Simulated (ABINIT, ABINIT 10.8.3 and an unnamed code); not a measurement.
# Do two plane-wave codes agree on AlAs (F-43m)?

Aim: repeat a many-body step on AlAs (F-43m) in a second program.

Calculated with ABINIT 10.8.3 and the unnamed code; PBE and many-body steps on it, plane waves.

## (1) The structure

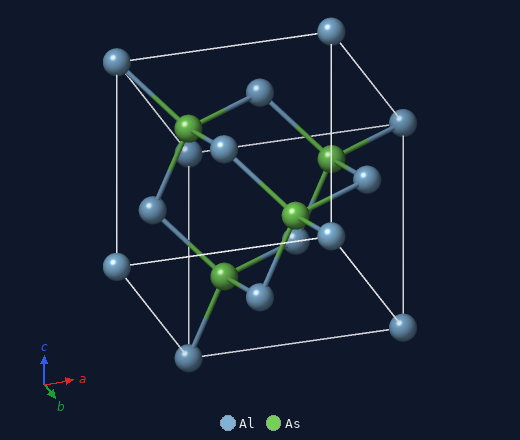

The starting structure, seen from a free direction (aluminium light blue, arsenic green). This picture shows the conventional cell, with its axes. Bonds to atoms that aren't drawn are left out. Some periodic images of atoms are drawn too.

The cell and positions come from the Crystallography Open Database and are kept as given unless a step says otherwise.

## (2) Empty states on the mesh, 6×6×6 mesh, 428 bands

This step: ABINIT 10.8.3; DFT, PBE, plane waves, norm-conserving pseudopotentials.

The sums over transitions need many empty states on a uniform mesh; this step solves for them.

run.abi reads:

```
acell 3*1.0 Angstrom
rprim 
  0.000000000000 2.830400000000 2.830400000000
  2.830400000000 0.000000000000 2.830400000000
  2.830400000000 2.830400000000 -0.000000000000
ntypat 2
znucl 13 33
natom 2
typat 1 2
xred 
  0.000000000000 0.000000000000 0.000000000000
  0.250000000000 0.250000000000 0.250000000000
pp_dirpath "pseudos"
pseudos "Al.upf, As.upf"
ecut 44
ngkpt 6 6 6
nshiftk 1
shiftk 0 0 0
kptopt 1
chksymbreak 0
irdden 1
istwfk *1
nband 428
prtvol 0
optdriver 6
gwr_task "HDIAGO"
paral_kgb 0
occopt 1
indata_prefix "in"
outdata_prefix "out"
tmpdata_prefix "tmp"
```

On the command line:

```sh
OMP_NUM_THREADS=1 mpirun -n 4 abinit run.abi > log
```

Numbers of over 12 decimals in the logs are rounded to 6 here.

What it wrote:

```text
.Version 10.8.3 of ABINIT. v10.8.2 released Aug 2026.

 Symmetries : space group F-4 3 m (#216); Bravais cF (face-center cubic)
[... echo of the input left out ...]
== DATASET  1 ==================================================================
-   mpi_nproc: 4, omp_nthreads: 1 (-1 if OMP is not activated)

--- !DatasetInfo
iteration_state: {dtset: 1, }
dimensions: {natom: 2, nkpt: 16, mband: 428, nsppol: 1, nspinor: 1, nspden: 1, mpw: 4314, }
cutoff_energies: {ecut:  44.0, pawecutdg:  -1.0, }
[...]
Indirect band gap semiconductor
 Fundamental gap:     1.436 (eV)
   VBM:     4.434 (eV) at k: [ 0.0000E+00,  0.0000E+00,  0.0000E+00]
   CBM:     5.870 (eV) at k: [ 5.0000E-01,  5.0000E-01,  0.0000E+00]
 Direct gap:         2.044 (eV) at k: [ 0.0000E+00,  0.0000E+00,  0.0000E+00]

== END DATASET(S) ==============================================================
================================================================================

 -outvars: echo values of variables after computation  --------
           etotal      0.0000000000E+00
            nband         428
             nkpt          16
          spgroup         216
 [... the other variables as echoed above ...]

 Calculation completed.
```

Numbers from this step:

```yaml
gap: 1.436 eV
k_of_the_valence_top: 0, 0, 0
k_of_the_conduction_bottom: 0.5, 0.5, 0
least_direct_gap: 2.044 eV
k_points_computed: 16
lowest_point_of_the_top_converged_band_above_the_valence_top: 236.9982 eV
```

On this mesh the gap is 1.436 eV.

The density comes from a self-consistent run that is not shown.

## (3) Screening, 6×6×6 mesh, 179 bands, screening to 212.2 eV

The RPA dielectric matrix is built and inverted for each q.

This step: RPA screening on PBE, plane waves, norm-conserving pseudopotentials.

run.abi: that of step 2 with these lines changed.

```diff
@@ -20,10 +20,11 @@
 chksymbreak 0
-irdden 1
 istwfk *1
-nband 428
-prtvol 0
-optdriver 6
-gwr_task "HDIAGO"
-paral_kgb 0
 occopt 1
+irdwfk 1
+optdriver 3
+nband 179
+ecuteps 7.8
+inclvkb 2
+awtr 1
+symchi 1
 indata_prefix "in"
```

What it wrote:

```text
.Version 10.8.3 of ABINIT. v10.8.2 released Aug 2026.

 Symmetries : space group F-4 3 m (#216); Bravais cF (face-center cubic)
[... echo of the input left out ...]
== DATASET  1 ==================================================================
-   mpi_nproc: 4, omp_nthreads: 1 (-1 if OMP is not activated)

--- !DatasetInfo
iteration_state: {dtset: 1, }
dimensions: {natom: 2, nkpt: 16, mband: 179, nsppol: 1, nspinor: 1, nspden: 1, mpw: 4314, }
cutoff_energies: {ecut:  44.0, pawecutdg:  -1.0, }
electrons: {nelect:   2.60000000E+01, charge:   0.00000000E+00, occopt:   1.00000000E+00, tsmear:   1.00000000E-02, }

 SCREENING: Calculation of the susceptibility and dielectric matrices

 Based on a program developped by R.W. Godby, V. Olevano, G. Onida, and L. Reining.
 Incorporated in ABINIT by V. Olevano, G.-M. Rignanese, and M. Torrent.
.Using double precision arithmetic ; gwpc =  8

[... cell and pseudopotentials left out ...]
--------------------------------------------------------------------------------

 ==== K-mesh for the wavefunctions ====
 Number of points in the irreducible wedge :    16
[... list of points left out ...]
 Together with 24 symmetry operations and time-reversal symmetry
 yields   216 points in the full Brillouin Zone.

 ==== Q-mesh for the screening function ====
 Number of points in the irreducible wedge :    16
[... list of points left out ...]
 Together with 24 symmetry operations and time-reversal symmetry
 yields   216 points in the full Brillouin Zone.

 setmesh: FFT mesh size selected  =    32x   32x   32
          total number of points  =        32768

 vcoul_init : cutoff-mode = AUXILIARY_FUNCTION
 q-points for optical limit:   1
     1)      0.000010    0.000020    0.000030

- screening: taking advantage of time-reversal symmetry
- Maximum band index for partially occupied states nbvw = 13
- Remaining bands to be divided among processors   nbcw = 166
- Number of bands treated by each node ~41

 Number of electrons calculated from density =   26.0000; Expected =   26.0000
 average of density, n =  0.084958
 r_s =    1.4111
 omega_plasma =   28.1162 [eV]

 calculating chi0 at frequencies [eV] :
  1    0.000000E+00    0.000000E+00
  2    0.000000E+00    2.811624E+01

--------------------------------------------------------------------------------
  q-point number  1        q = ( 0.000000, 0.000000, 0.000000) [r.l.u.]
--------------------------------------------------------------------------------
[... chi0 elements left out ...]
 For q-point:  0.000010 0.000020 0.000030
  dielectric constant =  10.1390
  dielectric constant without local fields =  11.5102

  Average fulfillment of the sum rule on Im[epsilon] for q-point    1 :     53.47  [%]
[... wings left out ...]
  q-point number  2        q = ( 0.166667, 0.000000, 0.000000) [r.l.u.]
--------------------------------------------------------------------------------
[... chi0 elements left out ...]
  Average fulfillment of the sum rule on Im[epsilon] for q-point    2 :     60.70  [%]

 [... 14 further q-points ...]
```

This step gave:

```yaml
eps_infinity_with_local_fields_on_this_mesh_along_the_program_s_q_direction: 10.14
the_same_without_local_fields: 11.51
plasma_frequency: 28.12 eV
plane_waves_in_the_screening_matrix: 331
```

Local fields lower ε∞ by 12 %.

## (4) ABINIT, norm-conserving, Godby-Needs plasmon pole

The self-energy is evaluated for the states that the input lists, and the levels follow from it, in one-shot runs by the linearised quasiparticle equation.

This step: G0W0 on PBE, plane waves, norm-conserving pseudopotentials.

run.abi: that of step 3 with these lines changed.

```diff
@@ -23,8 +23,17 @@
 irdwfk 1
-optdriver 3
+optdriver 4
 nband 179
+gwcalctyp 0
+ecutsigx 44
+symsigma 1
+nkptgw 2
+kptgw 
+  0.0000000000 0.0000000000 0.0000000000
+  0.5000000000 0.5000000000 0.0000000000
+bdgw 
+  11 17
+  12 15
 ecuteps 7.8
-inclvkb 2
-awtr 1
-symchi 1
+irdscr 1
+ppmodel 1
 indata_prefix "in"
```

What it wrote:

```text
.Version 10.8.3 of ABINIT. v10.8.2 released Aug 2026.

 Symmetries : space group F-4 3 m (#216); Bravais cF (face-center cubic)
[... echo of the input left out ...]
== DATASET  1 ==================================================================
-   mpi_nproc: 4, omp_nthreads: 1 (-1 if OMP is not activated)

--- !DatasetInfo
iteration_state: {dtset: 1, }
dimensions: {natom: 2, nkpt: 16, mband: 179, nsppol: 1, nspinor: 1, nspden: 1, mpw: 4314, }
cutoff_energies: {ecut:  44.0, pawecutdg:  -1.0, }
electrons: {nelect:   2.60000000E+01, charge:   0.00000000E+00, occopt:   1.00000000E+00, tsmear:   1.00000000E-02, }

 SIGMA: Calculation of the GW corrections

 Based on a program developped by R.W. Godby, V. Olevano, G. Onida, and L. Reining.
 Incorporated in ABINIT by V. Olevano, G.-M. Rignanese, and M. Torrent.
.Using double precision arithmetic ; gwpc =  8

[... cell and pseudopotentials left out ...]
--------------------------------------------------------------------------------

 ==== K-mesh for the wavefunctions ====
 Number of points in the irreducible wedge :    16
[... list of points left out ...]
 Together with 24 symmetry operations and time-reversal symmetry
 yields   216 points in the full Brillouin Zone.

 ==== Q-mesh for screening function ====
 Number of points in the irreducible wedge :    16
[... list of points left out ...]
 Together with 24 symmetry operations and time-reversal symmetry
 yields   216 points in the full Brillouin Zone.

 vcoul_init : cutoff-mode = AUXILIARY_FUNCTION
 q-points for optical limit:   1
     1)      0.000010    0.000020    0.000030
 setmesh: FFT mesh size selected  =    45x   45x   45
          total number of points  =        91125

 Number of electrons calculated from density =   26.0000; Expected =   26.0000
 average of density, n =  0.084958
 r_s =    1.4111
 omega_plasma =   28.1162 [eV]

 === KS Band Gaps ===
  >>>> For spin  1
   Minimum direct gap =   2.0442 [eV], located at k-point      :   0.0000  0.0000  0.0000
   Fundamental gap    =   1.4358 [eV], Top of valence bands at :   0.0000  0.0000  0.0000
                                       Bottom of conduction at :   0.5000  0.5000  0.0000
 SIGMA fundamental parameters:
 PLASMON POLE MODEL  1
 number of plane-waves for SigmaX                 4279
 number of plane-waves for SigmaC and W            331
 number of plane-waves for wavefunctions          4279
 number of bands                                   179
 number of independent spin polarizations            1
 number of spinorial components                      1
 number of k-points in IBZ                          16
 number of q-points in IBZ                          16
 number of symmetry operations                      24
 number of k-points in BZ                          216
 number of q-points in BZ                          216
 number of frequencies for dSigma/dE                 9
 frequency step for dSigma/dE [eV]                0.25
 number of omega for Sigma on real axis              0
 max omega for Sigma on real axis  [eV]           0.00
 zcut for avoiding poles [eV]                     0.10

 EPSILON^-1 parameters (SCR file):
 dimension of the eps^-1 matrix on file            331
 dimension of the eps^-1 matrix used               331
 number of plane-waves for wavefunctions          4279
 number of bands                                   179
 number of q-points in IBZ                          16
 number of frequencies                               2
 number of real frequencies                          1
 number of imag frequencies                          1

 matrix elements of self-energy operator (all in [eV])

 Perturbative Calculation

--- !SelfEnergy_ee
iteration_state: {dtset: 1, }
kpoint     : [   0.000,    0.000,    0.000, ]
spin       : 1
KS_gap     :    2.044
QP_gap     :    2.803
Delta_QP_KS:    0.759
data: !SigmaeeData |
     Band     E0 <VxcDFT>   SigX SigC(E0)      Z dSigC/dE  Sig(E)    E-E0       E
       11   4.434 -13.043 -14.842   0.937   0.784  -0.275 -13.719  -0.676   3.758
       12   4.434 -13.043 -14.842   0.937   0.784  -0.275 -13.719  -0.676   3.758
       13   4.434 -13.043 -14.842   0.937   0.784  -0.275 -13.719  -0.676   3.758
       14   6.478 -11.877  -7.948  -3.824   0.794  -0.259 -11.794   0.082   6.560
       15   8.727  -9.579  -5.167  -4.371   0.785  -0.275  -9.547   0.032   8.759
       16   8.727  -9.579  -5.167  -4.371   0.785  -0.275  -9.547   0.032   8.759
       17   8.727  -9.579  -5.167  -4.371   0.785  -0.275  -9.547   0.032   8.759

--- !SelfEnergy_ee
iteration_state: {dtset: 1, }
kpoint     : [   0.500,    0.500,    0.000, ]
spin       : 1
KS_gap     :    3.609
QP_gap     :    4.355
Delta_QP_KS:    0.746
data: !SigmaeeData |
     Band     E0 <VxcDFT>   SigX SigC(E0)      Z dSigC/dE  Sig(E)    E-E0       E
       12   2.260 -11.606 -14.375   1.656   0.771  -0.298 -12.464  -0.857   1.403
       13   2.260 -11.606 -14.375   1.656   0.771  -0.298 -12.464  -0.857   1.403
       14   5.870  -8.455  -4.893  -3.701   0.802  -0.247  -8.567  -0.112   5.758
       15   6.735  -9.162  -5.383  -3.774   0.799  -0.252  -9.158   0.004   6.738

== END DATASET(S) ==============================================================
================================================================================

 -outvars: echo values of variables after computation  --------
           etotal      0.0000000000E+00
            nband         179
             nkpt          16
          spgroup         216
 [... the other variables as echoed above ...]

 Calculation completed.
```

This step gave:

- G0W0 gap on the points computed: 2 eV
- starting gap on the mesh: 1.436 eV
- k of the valence top: 0, 0, 0
- k of the conduction bottom: 0.5, 0.5, 0
- Z at the valence top: 0.784
- Z at the conduction bottom: 0.802
- least direct G0W0 gap on the computed points: 2.802 eV

The gap on the mesh goes from 1.44 eV to 2.00 eV, a correction of +0.56 eV.

## (5) the unnamed code, norm-conserving, Godby-Needs plasmon pole

This step: unnamed code; G0W0 on PBE, plane waves, norm-conserving pseudopotentials.

Now the one-shot GW correction: screening in the RPA, then the self-energy of the levels asked for.

input.yaml reads:

```yaml
crystal:
  lattice:
    - [0.0, 2.8304, 2.8304]
    - [2.8304, 0.0, 2.8304]
    - [2.8304, 2.8304, 0.0]
  atoms:
    - { symbol: Al, position: [0.0, 0.0, 0.0] }
    - { symbol: As, position: [0.25, 0.25, 0.25] }
kpoints:
  mp_grid: { grid: [6, 6, 6] }
hamiltonian:
  xc: pbe
  pseudopotentials: { kind: nc, accuracy: stringent }
scf:
  occupations: { method: fixed }
gw:
  n_empty_bands: 166
  ecut_chi: 212.25
  qp_bands: [v2, c2]
  qp_kpoints: [[0.0, 0.0, 0.0], [0.5, 0.5, 0.0]]
  screening: { model: godby_needs }
  pair_densities: pseudo
  plasmon_pole_fit_frequency: 28.1162
basis:
  ecutwfc: 1197.3
```

On the command line:

```sh
dft run input.yaml --threads 4 --pin off --max-ram 14745MiB --backend cpu --events-out ev --progress --plain --runs-dir out
```

What it wrote:

```text
Warning: basis.ecutwfc = 1197.3 eV is below the records' recommended 1414.992085 eV, and the density's cutoff is lower with it unless basis.ecutrho_ratio is high enough to keep the records' density cutoff: compare with a run at a higher cutoff
Warning: basis.ecutrho_ratio 4 (ecutrho = 4789.2 eV, dense FFT grid 48×48×48): the grid does not resolve the core-correction charge of As (measure 0.10 e/Å^2.5); warned from 0.08. The energy and each atom's force then go with where the atoms sit on the grid: [figures from the program's tests cut] If this deck is also warned that a cutoff or its ratio is below what is recommended, mend that before anything below. First try basis.xc_grid, which is 1 on this run (the dense grid itself), where it is not refused (2, then 3). Above 1 the core-correction charge is laid on the exchange–correlation grid, and this warning is never given, whether or not the level is enough: [rest of the remark cut]
Engine: dft, aarch64-unknown-linux-gnu
Pseudopotentials: kind: nc
Pseudopotential: Al, nc, valence charge 3, recommended cutoff 544.227725 eV (normal), Al.nc.paw (PseudoDojo's, or run here from an input of PseudoDojo's; its table is named by hamiltonian.pseudopotentials.accuracy)
Pseudopotential: As, nc, valence charge 23, recommended cutoff 1414.992085 eV (normal), As.nc.paw (PseudoDojo's, or run here from an input of PseudoDojo's; its table is named by hamiltonian.pseudopotentials.accuracy)
Functional definition: PBE
  parameter kappa = 0.804
  parameter beta = 0.066725
  exchange = pbe_x(kappa = kappa, mu = beta*pi^2/3)
  correlation = pbe_c(beta = beta)
Crystal: 2 atoms, lattice volume = 45.350 Å³
Basis set: ecut = 1197.3 eV, 4279 PW (Γ)
Bands: 17, of which v1, the nominal top of the filled ones, is band 13 counted from 1 (12 counted from 0)
Symmetry: 24 space group operations
Space group: F-43m (ITA 216), of the structure as read, at distance tolerance 3.6e-5 Å
k-points: 16 of 216 (time reversal used)
Non-local potential: Al, projectors of the file, l = 0: 2, l = 1: 2, l = 2: 2
Non-local potential: As, projectors of the file, l = 0: 2, l = 1: 2, l = 2: 2
Initial density: superposition of atomic densities (chi_scale 0.1, normalization cell, long waves kept (reshape's long-wave potential 0.00 eV rms))
Initial wavefunctions: pseudopotential atomic-orbital guess
Functional: x = pbe(κ = 0.804, μ = 0.219515), c = pbe(β = 0.066725)
SCF iter   1: F=—  HF=-8370.424880 eV  |F-HF|=—  |Δ(HF+E_count)|=         —  Δρ=3.71e-2  dr2=6.55e-1  ethr=3.10e-3  ⟨swp⟩=5.0  Hψ=1217  notcnv=0  defer=27
preconditioner: auto → none  [insulator: Δε(μ)=1.793 eV  Ē_g=10.094 eV  n_scr=14 (ndim 8)  ℏωp=15.6 eV  f_vac=0.000  ε∞_Penn≈3.4]
SCF iter   2: F=—  HF=-8370.304766 eV  |F-HF|=—  |Δ(HF+E_count)|=   1.20e-1  Δρ=1.66e-2  dr2=9.45e-2  ethr=2.52e-3  ⟨swp⟩=2.0  Hψ=439  notcnv=0  defer=27
SCF iter   3: F=—  HF=-8370.299186 eV  |F-HF|=—  |Δ(HF+E_count)|=   5.58e-3  Δρ=5.28e-3  dr2=6.78e-3  ethr=3.63e-4  ⟨swp⟩=3.0  Hψ=453  notcnv=0  defer=27
SCF iter   4: F=—  HF=-8370.298510 eV  |F-HF|=—  |Δ(HF+E_count)|=   6.76e-4  Δρ=8.50e-4  dr2=1.26e-4  ethr=2.61e-5  ⟨swp⟩=3.0  Hψ=517  notcnv=0  defer=27
SCF iter   5: F=—  HF=-8370.298562 eV  |F-HF|=—  |Δ(HF+E_count)|=   5.19e-5  Δρ=1.68e-4  dr2=3.95e-6  ethr=4.85e-7  ⟨swp⟩=2.1  Hψ=325  notcnv=0  defer=27
SCF iter   6: F=-8370.298566 eV  HF=-8370.298566 eV  |F-HF|=1.35e-7  |Δ(HF+E_count)|=   3.77e-6  Δρ=2.32e-5  dr2=9.26e-8  ethr=3.85e-10  ⟨swp⟩=5.0  Hψ=1313  notcnv=0
SCF 1 converged in 6 iterations: F = -8370.298566 eV  dr2 = 9.26e-8
NSCF: frozen V_eff on 16 k-points
G₀W₀ screening: q 1/16
[... further progress lines ...]
NSCF: frozen V_eff on 1 k-points
NSCF: frozen V_eff on 1 k-points
SCF converged after 6 iterations
Free energy (F): -8370.298566 eV
Harris-Foulkes:  -8370.298566 eV  (|F-HF|=1.35e-7)
Internal energy: -8370.298566 eV  (E = F + TS)
E sigma→0 (E₀):  -8370.298566 eV
Fermi energy:    6.999381 eV
--- Per-component energies (eV) ---
  E_band       = -1332.181969
  E_kinetic    = 3731.222939
  E_local      = -9823.609129  (includes V_loc(G=0)·N_el)
  E_nonlocal   = -2096.907669
  E_hartree    = 3879.341797
  E_xc         = -782.317171
  E_vxc        = -901.565418  (∫ρ·V_xc dr)
  E_ewald      = -3278.029334
  E_smearing   = -0.000000  (= −TS)
  E_closure    = 0.000000  (closes the sum)
  Σ components = -8370.298566   (vs F -8370.298566, Δ=0.00e0)
--- Band table (eV; the first three rows and the last of 16) ---
  k-point 0: bands = [... 9 lower, -4.8746, 6.9994, 6.9994, 6.9994, 9.0433, 11.2925, 11.2925, 11.2925]
  k-point 1: bands = [... 9 lower, -4.6069, 4.9024, 6.7363, 6.7363, 9.8200, 11.7289, 11.7289, 12.1964]
  k-point 2: bands = [... 9 lower, -3.9296, 2.5084, 6.3360, 6.3360, 9.3668, 11.8674, 11.8674, 14.5010]
  k-point 15: bands = [... 9 lower, -2.8868, 1.8107, 4.0652, 4.3110, 10.1722, 11.1215, 14.1264, 14.8408]
--- G₀W₀: ω_p = 28.1162 eV, 216 q-points, 166 empty bands' worth ---
  eigenvalues of the whole cell's RPA ε∞ on this k-mesh (on a slab, of 1 + 4πα/V) = 10.1441, 10.1441, 10.1441; static W/v taken at q = 0 is 0.098580
  GN-PPA: 5479458/22070649 pairs with Re ω̃² < 0 across q-mesh
  bands read: the sum over 179 bands ends inside a degenerate multiplet in 3 slots, whose members it reads at an even weight; the widest, k=0: bands 179 to 181 (counted from 1) at 1/3 each
    ik  band        ε_KS         Σx   Σc(E_QP)       V_xc       Z   E_QP_lin       E_QP  E_QP is
     0    12      6.9994   -14.9035     1.1408   -13.0429  0.7834     6.2763     6.2796  root
     0    13      6.9994   -14.9035     1.1408   -13.0429  0.7834     6.2763     6.2796  root
     0    14      9.0433    -7.9577    -3.8561   -11.8767  0.7936     9.1063     9.1063  root
     0    15     11.2925    -5.1773    -4.3670    -9.5784  0.7835    11.3266    11.3266  root
    12    12      4.8260   -14.4252     1.9392   -11.6064  0.7699     3.9400     3.9465  root
    12    13      4.8260   -14.4252     1.9392   -11.6064  0.7699     3.9400     3.9465  root
    12    14      8.4350    -4.8994    -3.6663    -8.4554  0.8014     8.3247     8.3246  root
    12    15      9.3001    -5.3945    -3.7692    -9.1616  0.7980     9.2979     9.2979  root
```

Run time: 91 s. Hardware: 4 threads; peak memory 1.3 GiB.

This step gave:

| Property | Result |
| --- | --- |
| G0W0 gap on the points computed | 2.045 eV |
| starting gap on the mesh | 1.436 eV |
| Z at the valence top | 0.7834 |
| Z at the conduction bottom | 0.8014 |
| k of the valence top | 0, 0, 0 |
| k of the conduction bottom | 0, -0.5, -0.5 |
| gap by the linearised equation | 2.048 eV |

Against G0W0 in ABINIT (6×6×6 mesh, 179 bands, screening to 212.2 eV, Godby-Needs plasmon pole), the gap moves by +0.045 eV.

(Part 1 of 2 ends here.)

[Paths, hosts, dates, memory and timing lines, banners, echoed tables and standing remarks are left out of the program output.]

[Logs are printed without paths, hosts, clocks, repeated set-up lines and the standing remarks that a program may print on its own settings, such as how far it seeks lower states.]

[Runs of the session that timed out or met a known fault of the program may be left out.]

[Hosts, paths, dates, database ids (printed as entryN), source tags and the programs' standing remarks are cut or masked in the printed files.]

[G0W0 gaps are taken among the corrected bands and points alone; a level outside them can change the order at an edge.]

[Where the unnamed code stands beside ABINIT at settings called matched, ABINIT's density can come from a denser mesh and the files from another edition; pairs whose starting gaps differed by over 0.03 eV were left out, so agreement reads better than it is.]
